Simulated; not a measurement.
**Run report: ReH$_{4}$NO$_{4}$, field-gradient calculation (part 1 of 2)**

- system: ReH$_{4}$NO$_{4}$ (20 atoms in the cell)
- method: DFT, r2SCAN, plane-wave PAW, default files, scalar-relativistic, no spin polarisation

It belongs to a series of runs on one base structure; here: functional r2SCAN at the relaxed positions. Figures and captions count atoms from 1; the log counts them from 0 in places.

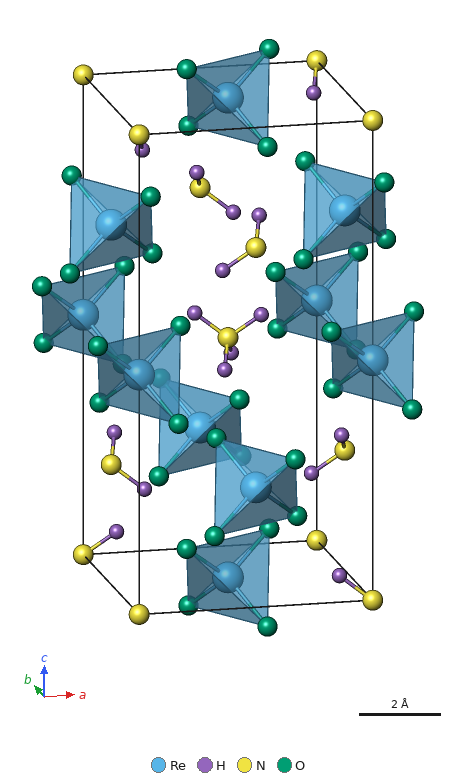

Fig. 1: The structure (polyhedral view of the cell 2 times as large as that of the calculation, set on its symmetry axes, seen slightly off an axis; polyhedra are completed across the faces of the cell).

## Key numbers

```json
{"quantity": "outcome", "value": "converged"}
{"quantity": "space group (tolerance 0.01 Å)", "value": "I4₁/a (88)"}
{"quantity": "electrons treated", "value": "96"}
{"quantity": "free energy", "value": "−27210.0797 eV"}
{"quantity": "Fermi energy", "value": "3.307 eV"}
{"quantity": "gap on the k-point mesh", "value": "4.57 eV"}
{"quantity": "pressure", "value": "−2.63 GPa"}
{"quantity": "field gradient V_zz (10²¹ V/m²)", "value": "Re 0.98, Re 0.98, H 2.73, H 2.73, H 2.73, H 2.73, H 2.73, H 2.73 (the first 8 of 20 sites)"}
{"quantity": "largest force (length of the vector)", "value": "0.683 eV/Å"}
{"quantity": "hardware", "value": "1 thread of an x86-64 CPU, shared host"}
{"quantity": "wall time", "value": "45 s"}
{"quantity": "peak memory", "value": "1.6 GiB"}
```

## Remarks

The program warns: the field gradients leave out spin–orbit coupling. Spin–orbit coupling is left out, which matters for Re.

## Input
```yaml
crystal:
  lattice:
    - [-3.00046, 3.00046, 6.19945]
    - [3.00046, -3.00046, 6.19945]
    - [3.00046, 3.00046, -6.19945]
  atoms:
    - { symbol: Re, position: [0.25, 0.75, 0.5] }
    - { symbol: Re, position: [0.5, 0.5, 0.0] }
    - { symbol: H, position: [0.6678635489, 0.2541608498, 0.3231049029] }
    - { symbol: H, position: [0.0041608499, 0.1810559469, 0.086297301] }
    - { symbol: H, position: [0.9310559469, 0.344758646, 0.6768950971] }
    - { symbol: H, position: [0.094758646, 0.9178635489, 0.913702699] }
    - { symbol: H, position: [0.0821364511, 0.9958391502, 0.1768950971] }
    - { symbol: H, position: [0.7458391502, 0.0689440531, 0.413702699] }
    - { symbol: H, position: [0.8189440531, 0.905241354, 0.8231049029] }
    - { symbol: H, position: [0.655241354, 0.3321364511, 0.586297301] }
    - { symbol: "N", position: [0.75, 0.25, 0.5] }
    - { symbol: "N", position: [0.0, 0.0, 0.0] }
    - { symbol: O, position: [0.2894968945, 0.8748101917, 0.8253147844] }
    - { symbol: O, position: [0.6248101917, 0.2994954073, 0.0853132972] }
    - { symbol: O, position: [0.0494954073, 0.4641821101, 0.1746852156] }
    - { symbol: O, position: [0.2141821101, 0.5394968945, 0.9146867028] }
    - { symbol: O, position: [0.4605031055, 0.3751898083, 0.6746852156] }
    - { symbol: O, position: [0.1251898083, 0.9505045927, 0.4146867028] }
    - { symbol: O, position: [0.7005045927, 0.7858178899, 0.3253147844] }
    - { symbol: O, position: [0.5358178899, 0.7105031055, 0.5853132972] }
kpoints:
  mp_grid: { grid: [5, 5, 5] }
scf:
  occupations: { method: fermi_dirac, width: 0.02 }
hamiltonian:
  xc: r2scan
  pseudopotentials: { kind: paw }
output:
  forces: true
  stress: true
  populations: true
  efg:
    quadrupole_moments_barn: { Re: 2.18, H: 0.00285783, "N": 0.02044, O: -0.02558 }
    contact_densities: true
```

Run as:
```bash
dft run input.yaml --threads 1 --pin off --max-ram 2560MiB --backend cpu --events-out ev --progress --plain --runs-dir out
```

## Output
```
Re: output.efg is read without spin–orbit coupling, which moves field gradients at and beside such atoms by some per cent and up to a factor of two; PAW files take it under magnetization.noncollinear and magnetization.spin_orbit
Engine: dft, x86_64-unknown-linux-gnu
Pseudopotentials: kind: paw
Pseudopotential: Re, paw, valence charge 15, recommended cutoff 500 eV (meta_gga), Re.paw
Pseudopotential: H, paw, valence charge 1, recommended cutoff 500 eV (meta_gga), H.paw
Pseudopotential: N, paw, valence charge 5, recommended cutoff 500 eV (meta_gga), N.paw
Pseudopotential: O, paw, valence charge 6, recommended cutoff 500 eV (meta_gga), O.paw
Functional definition: r2SCAN
  parameter k0 = 0.174
  parameter k1 = 0.065
  parameter a1 = 4.9479
  exchange = r2scan_x(k0 = k0, k1 = k1, a1 = a1)
  correlation = r2scan_c
Crystal: 20 atoms, lattice volume = 223.249 Å³
Basis set: ecut = 500 eV, 5655 PW (Γ), exchange–correlation on 240×240×240 points (64 copies of the dense FFT grid, shifted against one another)
Bands: 68, of which v1, the nominal top of the filled ones, is band 48 counted from 1 (47 counted from 0)
Symmetry: 8 space group operations
Space group: I41/a (ITA 88), of the structure as read, at distance tolerance 6.1e-5 Å
k-points: 21 of 125
Non-local potential: Re, projectors of the file, l = 0: 3, l = 1: 2, l = 2: 2, l = 3: 1
Non-local potential: H, projectors of the file, l = 0: 2, l = 1: 1
Non-local potential: N, projectors of the file, l = 0: 2, l = 1: 2, l = 2: 1
Non-local potential: O, projectors of the file, l = 0: 2, l = 1: 2, l = 2: 1
PAW form: soft (Blöchl's): semilocal exchange-correlation on the pseudo side does not see the compensation charge
PAW frozen core: Re, regenerated for the run's functional (the file was generated under x = pbe(κ = 0.804, μ = 0.2195149727645171), c = pbe(β = 0.06672455060314922))
PAW frozen core: N, regenerated for the run's functional (the file was generated under x = pbe(κ = 0.804, μ = 0.2195149727645171), c = pbe(β = 0.06672455060314922))
PAW frozen core: O, regenerated for the run's functional (the file was generated under x = pbe(κ = 0.804, μ = 0.2195149727645171), c = pbe(β = 0.06672455060314922))
PAW one-centre angular grid: Re, 590 points (default); XC on 160 Gauss nodes
PAW one-centre angular grid: H, 302 points (default); XC on 160 Gauss nodes
PAW one-centre angular grid: N, 302 points (default); XC on 160 Gauss nodes
PAW one-centre angular grid: O, 302 points (default); XC on 160 Gauss nodes
Initial density: superposition of atomic densities (neutral atoms: chi_scale 0, normalization atom), corrected by the library's trained network
Initial wavefunctions: pseudopotential atomic-orbital guess
Functional: x = r2scan, c = r2scan; τ floored in thin density (d = 2e-4 eV/Å³)
SCF iter   1: F=—  HF=-27210.270188 eV  |F-HF|=—  |Δ(HF+E_count)|=         —  Δρ=8.15e-3  dr2=2.52e-1  dr2_τ=1.45e0  ethr=1.77e-3  ⟨swp⟩=6.1  Hψ=5729  notcnv=0  defer=101
preconditioner: auto → Resta (q_TF=auto, 2.370 Å⁻¹)  ε∞=3.2  [insulator: Δε(μ)=4.692 eV  Ē_g=14.981 eV  σ=0.020 eV  W_gap=1.00  n_scr=44 (ndim 8)  ℏωp=22.2 eV  f_vac=0.167  D(μ)=0.00/eV (n_scr^D=0)  ε∞_Penn≈3.2]
SCF iter   2: F=—  HF=-27210.089740 eV  |F-HF|=—  |Δ(HF+E_count)|=   1.80e-1  Δρ=5.95e-3  dr2=4.62e-2  dr2_τ=2.89e-2  ethr=2.63e-4  ⟨swp⟩=2.0  Hψ=2582  notcnv=0  defer=336
SCF iter   3: F=—  HF=-27210.079456 eV  |F-HF|=—  |Δ(HF+E_count)|=   1.03e-2  Δρ=2.54e-3  dr2=1.38e-2  dr2_τ=1.11e-3  ethr=4.81e-5  ⟨swp⟩=2.0  Hψ=1680  notcnv=0  defer=336
SCF iter   4: F=—  HF=-27210.079974 eV  |F-HF|=—  |Δ(HF+E_count)|=   5.18e-4  Δρ=9.71e-4  dr2=2.22e-3  dr2_τ=1.56e-4  ethr=1.44e-5  ⟨swp⟩=2.0  Hψ=1310  notcnv=0  defer=336
SCF iter   5: F=—  HF=-27210.080059 eV  |F-HF|=—  |Δ(HF+E_count)|=   8.51e-5  Δρ=2.16e-4  dr2=1.60e-4  dr2_τ=8.62e-6  ethr=2.31e-6  ⟨swp⟩=2.0  Hψ=1696  notcnv=0  defer=336
SCF iter   6: F=—  HF=-27210.080087 eV  |F-HF|=—  |Δ(HF+E_count)|=   2.75e-5  Δρ=5.44e-5  dr2=9.25e-6  dr2_τ=1.08e-6  ethr=1.67e-7  ⟨swp⟩=2.0  Hψ=1885  notcnv=0  defer=336
SCF iter   7: F=—  HF=-27210.079718 eV  |F-HF|=—  |Δ(HF+E_count)|=   3.69e-4  Δρ=1.25e-5  dr2=3.10e-7  dr2_τ=4.98e-8  ethr=9.64e-9  ⟨swp⟩=2.0  Hψ=1909  notcnv=0  defer=336
SCF iter   8: F=-27210.079718 eV  HF=-27210.079718 eV  |F-HF|=1.41e-8  |Δ(HF+E_count)|=   2.79e-7  Δρ=3.28e-6  dr2=1.95e-8  dr2_τ=3.84e-9  ethr=1.04e-10  ⟨swp⟩=12.6  Hψ=7708  notcnv=0
SCF 1 converged in 8 iterations: F = -27210.079718 eV  dr2 = 1.95e-8
  greatest PAW one-centre occupation: 1.000 electrons in one spin orbital (limit 2), on the Re atom at site 1 (counted from 0), in its partial waves of l = 0
```

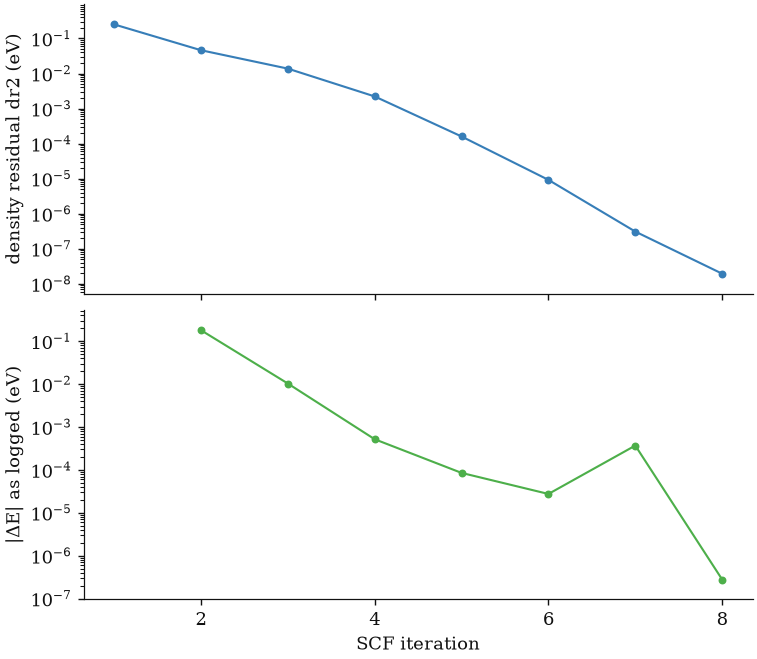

Fig. 2: Convergence of the self-consistent field: density residual dr2 and size of the energy change against the SCF iteration. The residual falls at every step.

```
SCF converged after 8 iterations
Free energy (F): -27210.079718 eV
Harris-Foulkes:  -27210.079718 eV  (|F-HF|=1.41e-8)
Internal energy: -27210.079718 eV  (E = F + TS)
E sigma→0 (E₀):  -27210.079718 eV
Fermi energy:    3.307421 eV
--- Per-component energies (eV) ---
  E_band       = -1262.248763
  E_kinetic    = 2844.801147
  E_local      = -8981.546779  (includes V_loc(G=0)·N_el)
  E_nonlocal   = 575.357331
  E_hartree    = 3297.396128
  E_xc         = -1540.831015
  E_vxc        = -1786.242825  (∫ρ·V_xc dr)
  E_paw        = -18915.620272  (= ΣΔE_a)
  E_vpaw       = -618.801954  (= ΣTr[D̂ρ^β])
  E_aug_tail   = 0.004264  (compensation charges beyond the density's cutoff)
  E_vtau       = 109.381976  (kinetic-family band-sum trace: ∫τ·v_τ [+ j·A + Jᵃ·Aᵃ] dr)
  E_ewald      = -4488.384125
  E_core_change = -1.256398  (= ΣΔE_core)
  E_smearing   = -0.000000  (= −TS)
  E_closure    = -0.000000  (closes the sum)
  Σ components = -27210.079718   (vs F -27210.079718, Δ=0.00e0)
--- Forces (eV/Å), atoms counted from 1 ---
  atom   1  Re     0.00000000     0.00000000     0.00000000
  atom   2  Re    -0.00000000     0.00000000    -0.00000000
  atom   3  H      0.09990492     0.27808066    -0.23596068
  atom   4  H     -0.27808066     0.09990492    -0.23596068
  atom   5  H     -0.09990492    -0.27808066    -0.23596068
  atom   6  H      0.27808066    -0.09990492    -0.23596068
  atom   7  H     -0.09990492    -0.27808066     0.23596068
  atom   8  H      0.27808066    -0.09990492     0.23596068
  atom   9  H      0.09990492     0.27808066     0.23596068
  atom  10  H     -0.27808066     0.09990492     0.23596068
  atom  11  N      0.00000000     0.00000000     0.00000000
  atom  12  N     -0.00000000     0.00000000    -0.00000000
  atom  13  O     -0.50112007    -0.23972022     0.39740630
  atom  14  O      0.23972022    -0.50112007     0.39740630
  atom  15  O      0.50112007     0.23972022     0.39740630
  atom  16  O     -0.23972022     0.50112007     0.39740630
  atom  17  O      0.50112007     0.23972022    -0.39740630
  atom  18  O     -0.23972022     0.50112007    -0.39740630
  atom  19  O     -0.50112007    -0.23972022    -0.39740630
  atom  20  O      0.23972022    -0.50112007    -0.39740630
  max |Σ_I F_I| component: 2.78e-16 eV/Å
--- Stress (GPa, compression-positive) ---
       -2.476900      -0.000002       0.000000
        0.000002      -2.476900       0.000000
        0.000000       0.000000      -2.947021
  P = ⅓ Tr σ = -2.6336 GPa (-26.336 kbar)
```
